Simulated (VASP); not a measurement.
**A VASP study of BaY (PW91): structure first, properties next**

Wanted: the relaxed cell of BaY and its properties. The steps: rough relaxation of the start cell, full relaxation (PW91), second relaxation, density, ELF and potential (PW91), band structure (PW91), density of states (PW91), band structure (PW91 + SOC), zone-centre phonons (PW91), volume scan with PW91, fit for PW91 and bands along the symmetry lines (PW91), changed input. The cell is invented: other elements were put on sites of a known structure type. It may not be a known or stable phase.

Program: VASP 6.6.1. Level of theory: PW91; plane waves and PAW (Ba_sv, Y_sv), in the first sound run; inputs show where later runs differ. Results are calculated unless marked as measured.

**1. The starting structure**

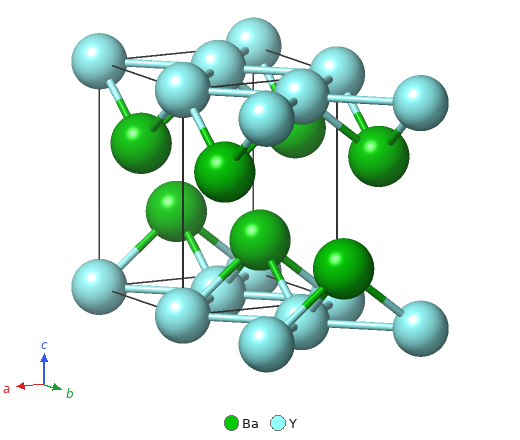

The starting structure, seen from a free direction (barium green, yttrium light teal). 1×2×1 cells are drawn. Some periodic images of atoms are drawn too.

Structure file:

```cif
data_structure
_symmetry_space_group_name_H-M 'P4/nmm:1'
_symmetry_Int_Tables_number 129
_cell_length_a 4.4588
_cell_length_b 4.4588
_cell_length_c 5.8412
_cell_angle_alpha 90.000
_cell_angle_beta 90.000
_cell_angle_gamma 90.000
_cell_volume 116.13
loop_
_atom_site_label
_atom_site_type_symbol
_atom_site_symmetry_multiplicity
_atom_site_Wyckoff_symbol
_atom_site_fract_x
_atom_site_fract_y
_atom_site_fract_z
_atom_site_occupancy
Ba1 Ba 2 c 0.50000 0.00000 0.30000 1
Y1 Y 2 a 0.00000 0.00000 0.00000 1
```

**2. Rough relaxation of the start cell**

The start is only an estimate, so a cheap relaxation brings it near a minimum before any careful run. PW91 is the forerunner of PBE and gives much the same.

INCAR reads:

```
SYSTEM = BaY
PREC = Normal
ENCUT = 400
EDIFF = 1E-05
NELM = 60
ISMEAR = 1
SIGMA = 0.2
LREAL = .FALSE.
ALGO = Fast
GGA = 91
NBANDS = 27
LORBIT = 11
LWAVE = .FALSE.
LCHARG = .FALSE.
KPAR = 2
IBRION = 2
NSW = 40
ISIF = 3
EDIFFG = -0.04
```

POSCAR reads:

```
BaY
1.0
    4.4587797100      0.0000000000      0.0000000000
    0.0000000000      4.4587797100      0.0000000000
    0.0000000000      0.0000000000      5.8411962200
Ba Y
2 2
Direct
    0.5000000000      0.0000000000      0.3000000100
    0.0000000000      0.5000000000      0.6999999900
    0.0000000000      0.0000000000      0.0000000000
    0.5000000000      0.5000000000      0.0000000000
```

KPOINTS reads:

```
Automatic mesh
0
Gamma
4 4 3
0 0 0
```

PAW data sets: Ba_sv and Y_sv (PBE family, release 64).

On the command line:

```bash
> mpirun -np 2 vasp_std
```

What it wrote:

```text
[banner, memory and clock lines left out]
running    2 mpi-ranks, on    1 nodes
 distrk:  each k-point on    1 cores,    2 groups
 distr:  one band on    1 cores,    1 groups

 POSCAR found type information on POSCAR BaY
 POSCAR found :  2 types and       4 ions
|                                                                             |
|               ----> ADVICE to this user running VASP <----                  |
|                                                                             |
|     You enforced a specific xc type in the INCAR file but a different       |
|     [... a line on the potential file left out ...]
|     I HOPE YOU KNOW WHAT YOU ARE DOING!                                     |
|                                                                             |

 LDA part: xc-table for (Slater(with rela. corr.)+CA(PZ))
 , standard interpolation
 POSCAR, INCAR and KPOINTS ok, starting setup
 FFT: planning ... GRIDC
 FFT: planning ... GRID_SOFT
 FFT: planning ... GRID
 WAVECAR not read
 entering main loop
       N       E                     dE             d eps       ncg     rms          rms(c)
DAV:   1     0.253319549785E+03    0.25332E+03   -0.18178E+04   648   0.122E+03
DAV:   2     0.505975013768E+01   -0.24826E+03   -0.24468E+03   895   0.293E+02
DAV:   3    -0.104003685827E+02   -0.15460E+02   -0.15161E+02   960   0.584E+01
DAV:   4    -0.113491695385E+02   -0.94880E+00   -0.94216E+00  1016   0.128E+01
DAV:   5    -0.113690081433E+02   -0.19839E-01   -0.19810E-01   892   0.170E+00    0.410E+01
RMM:   6    -0.106187630759E+02    0.75025E+00   -0.10927E+00   697   0.459E+00    0.230E+01
RMM:   7    -0.105405288290E+02    0.78234E-01   -0.16079E+00   788   0.548E+00    0.176E+00
RMM:   8    -0.105234617194E+02    0.17067E-01   -0.21577E-01   760   0.218E+00    0.736E-01
RMM:   9    -0.105291477898E+02   -0.56861E-02   -0.69583E-02   954   0.951E-01    0.482E-01
RMM:  10    -0.105307442088E+02   -0.15964E-02   -0.23292E-02   959   0.526E-01    0.333E-01
RMM:  11    -0.105312001351E+02   -0.45593E-03   -0.93737E-03   986   0.307E-01    0.171E-01
RMM:  12    -0.105315199275E+02   -0.31979E-03   -0.47727E-03   908   0.261E-01    0.677E-02
RMM:  13    -0.105317960808E+02   -0.27615E-03   -0.31281E-03   892   0.150E-01    0.684E-02
WARNING in EDDRMM: call to ZHEGV failed, returncode =   8  4     17
RMM:  14    -0.105319912166E+02   -0.19514E-03   -0.22264E-03   776   0.110E-01    0.482E-02
RMM:  15    -0.105321383351E+02   -0.14712E-03   -0.16325E-03   685   0.931E-02    0.243E-02
RMM:  16    -0.105322586211E+02   -0.12029E-03   -0.13112E-03   571   0.723E-02    0.293E-02
RMM:  17    -0.105323528681E+02   -0.94247E-04   -0.10489E-03   512   0.619E-02    0.306E-02
RMM:  18    -0.105324376745E+02   -0.84806E-04   -0.91517E-04   506   0.569E-02    0.457E-02
RMM:  19    -0.105325013121E+02   -0.63638E-04   -0.76199E-04   527   0.603E-02    0.233E-02
RMM:  20    -0.105325630268E+02   -0.61715E-04   -0.70427E-04   485   0.501E-02    0.165E-02
RMM:  21    -0.105326151678E+02   -0.52141E-04   -0.59815E-04   350   0.438E-02    0.169E-02
RMM:  22    -0.105326653418E+02   -0.50174E-04   -0.57374E-04   321   0.406E-02    0.199E-02
RMM:  23    -0.105327070419E+02   -0.41700E-04   -0.49426E-04   452   0.418E-02    0.152E-02
RMM:  24    -0.105327481719E+02   -0.41130E-04   -0.48422E-04   389   0.395E-02    0.125E-02
RMM:  25    -0.105327832936E+02   -0.35122E-04   -0.42040E-04   364   0.368E-02    0.119E-02
RMM:  26    -0.105328181344E+02   -0.34841E-04   -0.41513E-04   321   0.347E-02    0.126E-02
RMM:  27    -0.105328486194E+02   -0.30485E-04   -0.36958E-04   272   0.328E-02    0.142E-02
RMM:  28    -0.105328783925E+02   -0.29773E-04   -0.36230E-04   323   0.324E-02    0.136E-02
RMM:  29    -0.105329048085E+02   -0.26416E-04   -0.32635E-04   269   0.311E-02    0.148E-02
RMM:  30    -0.105329310194E+02   -0.26211E-04   -0.32345E-04   267   0.303E-02    0.153E-02
RMM:  31    -0.105329541438E+02   -0.23124E-04   -0.29122E-04   263   0.293E-02    0.165E-02
RMM:  32    -0.105329771520E+02   -0.23008E-04   -0.28917E-04   274   0.289E-02    0.169E-02
RMM:  33    -0.105329978453E+02   -0.20693E-04   -0.26381E-04   254   0.278E-02    0.180E-02
RMM:  34    -0.105330184958E+02   -0.20651E-04   -0.26277E-04   257   0.271E-02    0.190E-02
RMM:  35    -0.105330372469E+02   -0.18751E-04   -0.24312E-04   249   0.265E-02    0.197E-02
RMM:  36    -0.105330556838E+02   -0.18437E-04   -0.23873E-04   258   0.259E-02    0.206E-02
RMM:  37    -0.105330724119E+02   -0.16728E-04   -0.22015E-04   247   0.251E-02    0.214E-02
RMM:  38    -0.105330888344E+02   -0.16422E-04   -0.21646E-04   250   0.247E-02    0.220E-02
RMM:  39    -0.105331040536E+02   -0.15219E-04   -0.20406E-04   249   0.244E-02    0.223E-02
RMM:  40    -0.105331189742E+02   -0.14921E-04   -0.19941E-04   245   0.238E-02    0.231E-02
RMM:  41    -0.105331329542E+02   -0.13980E-04   -0.18904E-04   242   0.231E-02    0.245E-02
RMM:  42    -0.105331464435E+02   -0.13489E-04   -0.18449E-04   244   0.230E-02    0.247E-02
RMM:  43    -0.105331591305E+02   -0.12687E-04   -0.17464E-04   241   0.224E-02    0.252E-02
[...]
RMM:  49    -0.105332259629E+02   -0.99567E-05   -0.14362E-04   237   0.204E-02    0.281E-02
RMM:  50    -0.105332357125E+02   -0.97495E-05   -0.14129E-04   266   0.204E-02    0.281E-02
RMM:  51    -0.105332447429E+02   -0.90305E-05   -0.13342E-04   257   0.202E-02    0.276E-02
RMM:  52    -0.105332537189E+02   -0.89760E-05   -0.13235E-04   247   0.199E-02    0.277E-02
RMM:  53    -0.105332625062E+02   -0.87873E-05   -0.12833E-04   233   0.193E-02    0.284E-02
RMM:  54    -0.105332707101E+02   -0.82038E-05   -0.12190E-04   228   0.190E-02    0.286E-02
RMM:  55    -0.105332788360E+02   -0.81260E-05   -0.12248E-04   250   0.192E-02    0.284E-02
RMM:  56    -0.105332866254E+02   -0.77893E-05   -0.11522E-04   225   0.182E-02    0.297E-02
RMM:  57    -0.105332942449E+02   -0.76195E-05   -0.11548E-04   231   0.182E-02    0.300E-02
RMM:  58    -0.105333015709E+02   -0.73260E-05   -0.11103E-04   223   0.179E-02    0.302E-02
RMM:  59    -0.105333085690E+02   -0.69981E-05   -0.10739E-04   222   0.177E-02    0.303E-02
RMM:  60    -0.105333155929E+02   -0.70239E-05   -0.10630E-04   227   0.176E-02
|                                                                             |
|           W    W    AA    RRRRR   N    N  II  N    N   GGGG   !!!           |
|           W    W   A  A   R    R  NN   N  II  NN   N  G    G  !!!           |
|           W    W  A    A  R    R  N N  N  II  N N  N  G       !!!           |
|           W WW W  AAAAAA  RRRRR   N  N N  II  N  N N  G  GGG   !            |
[...]
RMM:  27    -0.136531645090E+02   -0.23832E-02   -0.32787E-02   658   0.395E-01    0.511E-01
RMM:  28    -0.136544863455E+02   -0.13218E-02   -0.23159E-02   743   0.389E-01    0.449E-01
RMM:  29    -0.136564531064E+02   -0.19668E-02   -0.27656E-02   603   0.360E-01    0.448E-01
RMM:  30    -0.136574828386E+02   -0.10297E-02   -0.17455E-02   575   0.341E-01    0.456E-01
RMM:  31    -0.136595358187E+02   -0.20530E-02   -0.22096E-02   429   0.324E-01    0.475E-01
RMM:  32    -0.136650291003E+02   -0.54933E-02   -0.30598E-02   743   0.341E-01    0.343E-01
RMM:  33    -0.136795091341E+02   -0.14480E-01   -0.10367E-01   583   0.320E-01    0.411E-01
RMM:  34    -0.136920014081E+02   -0.12492E-01   -0.11175E-01   737   0.336E-01    0.366E-01
RMM:  35    -0.136999359419E+02   -0.79345E-02   -0.70194E-02   533   0.298E-01    0.399E-01
RMM:  36    -0.137033236830E+02   -0.33877E-02   -0.33526E-02   434   0.279E-01    0.416E-01
RMM:  37    -0.137051955304E+02   -0.18718E-02   -0.23572E-02   570   0.270E-01    0.430E-01
RMM:  38    -0.137061748171E+02   -0.97929E-03   -0.15728E-02   380   0.256E-01    0.444E-01
RMM:  39    -0.137073248914E+02   -0.11501E-02   -0.19717E-02   595   0.262E-01    0.401E-01
RMM:  40    -0.137080895446E+02   -0.76465E-03   -0.14248E-02   581   0.245E-01    0.394E-01
RMM:  41    -0.137091290139E+02   -0.10395E-02   -0.18603E-02   606   0.251E-01    0.345E-01
RMM:  42    -0.137098478675E+02   -0.71885E-03   -0.13642E-02   573   0.233E-01    0.331E-01
RMM:  43    -0.137108456724E+02   -0.99780E-03   -0.17048E-02   584   0.229E-01    0.312E-01
RMM:  44    -0.137115254384E+02   -0.67977E-03   -0.13236E-02   581   0.220E-01    0.301E-01
RMM:  45    -0.137123340052E+02   -0.80857E-03   -0.15661E-02   597   0.222E-01    0.283E-01
RMM:  46    -0.137129138507E+02   -0.57985E-03   -0.12310E-02   564   0.206E-01    0.283E-01
RMM:  47    -0.137137348352E+02   -0.82098E-03   -0.14441E-02   476   0.196E-01    0.291E-01
RMM:  48    -0.137142286958E+02   -0.49386E-03   -0.11354E-02   516   0.190E-01    0.294E-01
RMM:  49    -0.137149619228E+02   -0.73323E-03   -0.13569E-02   356   0.183E-01    0.295E-01
RMM:  50    -0.137153722970E+02   -0.41037E-03   -0.10339E-02   479   0.180E-01    0.297E-01
RMM:  51    -0.137160422385E+02   -0.66994E-03   -0.12932E-02   325   0.173E-01    0.298E-01
RMM:  52    -0.137162489759E+02   -0.20674E-03   -0.90887E-03   586   0.181E-01    0.284E-01
RMM:  53    -0.137168557146E+02   -0.60674E-03   -0.12380E-02   514   0.168E-01    0.288E-01
WARNING in EDDRMM: call to ZHEGV failed, returncode =   8  4     21
RMM:  54    -0.137170389254E+02   -0.18321E-03   -0.81153E-03   337   0.162E-01    0.290E-01
RMM:  55    -0.137176064275E+02   -0.56750E-03   -0.11907E-02   414   0.159E-01    0.298E-01
RMM:  56    -0.137176951070E+02   -0.88680E-04   -0.73375E-03   404   0.156E-01    0.297E-01
RMM:  57    -0.137182005334E+02   -0.50543E-03   -0.11515E-02   497   0.154E-01    0.300E-01
RMM:  58    -0.137182586775E+02   -0.58144E-04   -0.68020E-03   310   0.147E-01    0.303E-01
RMM:  59    -0.137187560218E+02   -0.49734E-03   -0.11231E-02   302   0.144E-01    0.305E-01
RMM:  60    -0.137187400685E+02    0.15953E-04   -0.61385E-03   404   0.143E-01
|                                                                             |
|           W    W    AA    RRRRR   N    N  II  N    N   GGGG   !!!           |
|           W    W   A  A   R    R  NN   N  II  NN   N  G    G  !!!           |
|           W    W  A    A  R    R  N N  N  II  N N  N  G       !!!           |
|           W WW W  AAAAAA  RRRRR   N  N N  II  N  N N  G  GGG   !            |
|           WW  WW  A    A  R   R   N   NN  II  N   NN  G    G                |
|           W    W  A    A  R    R  N    N  II  N    N   GGGG   !!!           |
|                                                                             |
|     The electronic self-consistency was not achieved in the given           |
|     number of steps (NELM). The forces and other quantities evaluated       |
|     might not be reliable so examine the results carefully. If you find     |
|     spurious results, we suggest increasing NELM, if you were close to      |
|     convergence or switching to a different ALGO or adjusting the           |
|     density mixing parameters otherwise.                                    |
|                                                                             |

   2 F= -.13718740E+02 E0= -.13715156E+02  d E =-.318542E+01
[...]
|     The electronic self-consistency was not achieved in the given           |
[... from here on, the cycles between the ionic steps are left out ...]
   3 F= -.13926325E+02 E0= -.13925877E+02  d E =-.339301E+01
   4 F= -.13926113E+02 E0= -.13930721E+02  d E =-.339280E+01
   5 F= -.13950154E+02 E0= -.13951910E+02  d E =-.341684E+01
   6 F= -.14101322E+02 E0= -.14102020E+02  d E =-.151168E+00
   7 F= -.14514334E+02 E0= -.14518447E+02  d E =-.564179E+00
[...]
WARNING in EDDRMM: call to ZHEGV failed, returncode =   6  3     17
[...]
WARNING in EDDRMM: call to ZHEGV failed, returncode =   8  4     21
   8 F= -.14930207E+02 E0= -.14920061E+02  d E =-.980052E+00
[...]
WARNING in EDDRMM: call to ZHEGV failed, returncode =   6  3     18
   9 F= -.15059680E+02 E0= -.15050540E+02  d E =-.129474E+00
[...]
WARNING in EDDRMM: call to ZHEGV failed, returncode =   6  3     17
  10 F= -.15303920E+02 E0= -.15297409E+02  d E =-.373713E+00
[...]
WARNING in EDDRMM: call to ZHEGV failed, returncode =   6  3     18
[...]
|     The electronic self-consistency was not achieved in the given           |
  11 F= -.15183758E+02 E0= -.15175874E+02  d E =-.253551E+00
  12 F= -.15351476E+02 E0= -.15345350E+02  d E =-.421269E+00
  13 F= -.15351685E+02 E0= -.15345736E+02  d E =-.421479E+00
  14 F= -.15361839E+02 E0= -.15357219E+02  d E =-.101538E-01
  15 F= -.15368979E+02 E0= -.15366713E+02  d E =-.172944E-01
  16 F= -.15369099E+02 E0= -.15366657E+02  d E =-.174144E-01
  17 F= -.15371609E+02 E0= -.15369193E+02  d E =-.250977E-02
 trial-energy change:   -0.002510  1 .order   -0.002553   -0.003119   -0.001987
 step:   3.4772(harm=  3.4772)  dis= 0.00597  next Energy=   -15.373398 (dE=-0.430E-02)
 bond charge predicted
       N       E                     dE             d eps       ncg     rms          rms(c)
DAV:   1    -0.154146630313E+02   -0.43061E-01   -0.26614E+00   660   0.917E+00    0.114E+00
RMM:   2    -0.153825456947E+02    0.32117E-01   -0.61677E-02   696   0.141E+00    0.610E-01
RMM:   3    -0.153714937696E+02    0.11052E-01   -0.62626E-02   764   0.123E+00    0.234E-01
RMM:   4    -0.153724334314E+02   -0.93966E-03   -0.10634E-02   819   0.431E-01    0.201E-01
RMM:   5    -0.153727447527E+02   -0.31132E-03   -0.37073E-03   927   0.191E-01    0.181E-01
RMM:   6    -0.153730406736E+02   -0.29592E-03   -0.20208E-03   805   0.175E-01    0.477E-02
RMM:   7    -0.153730986119E+02   -0.57938E-04   -0.12913E-03   842   0.108E-01    0.190E-02
RMM:   8    -0.153731513331E+02   -0.52721E-04   -0.62725E-04   726   0.651E-02    0.246E-02
RMM:   9    -0.153731797420E+02   -0.28409E-04   -0.32151E-04   628   0.471E-02    0.801E-03
RMM:  10    -0.153732037156E+02   -0.23974E-04   -0.23201E-04   543   0.354E-02    0.113E-02
RMM:  11    -0.153732190676E+02   -0.15352E-04   -0.18589E-04   517   0.289E-02    0.366E-03
RMM:  12    -0.153732319013E+02   -0.12834E-04   -0.14354E-04   370   0.223E-02    0.458E-03
RMM:  13    -0.153732433181E+02   -0.11417E-04   -0.12716E-04   314   0.199E-02    0.434E-03
RMM:  14    -0.153732520974E+02   -0.87793E-05   -0.10004E-04   284   0.181E-02    0.392E-03
RMM:  15    -0.153732606181E+02   -0.85207E-05   -0.96070E-05   306   0.175E-02
  18 F= -.15373261E+02 E0= -.15370633E+02  d E =-.416115E-02
 curvature:  -2.48 expect dE=-0.511E-03 dE for cont linesearch -0.203E-05
 trial: gam= 0.08886 g(F)=  0.130E-03 g(S)=  0.770E-04 ort =-0.537E-04 (trialstep = 0.170E+01)
 search vector abs. value=  0.225E-03
 reached required accuracy - stopping structural energy minimisation
```

Run time: 8 min. Hardware: 2 MPI ranks of AMD EPYC 7R43, shared host; peak memory 0.29 GiB; 16 min of CPU time.

The logs omit lines about the potential files and the build; timing stands in the text.

(Continued in part 2 of 7.)

[Lines on the potential files, build, host, timing and source positions are cut from VASP's logs without a mark.]

[Logs are printed without paths, hosts, clocks, repeated set-up lines and the standing remarks that a program may print on its own settings, such as how far it seeks lower states.]

[Hosts, paths, dates, database ids (printed as entryN), source tags and the programs' standing remarks are cut or masked in the printed files.]

[A measured line is paired with the nearest computed mode of its activity, which favours agreement.]

[In band tables of VASP the shares of atoms and orbitals are scaled to a sum of 1 inside the atoms' spheres.]
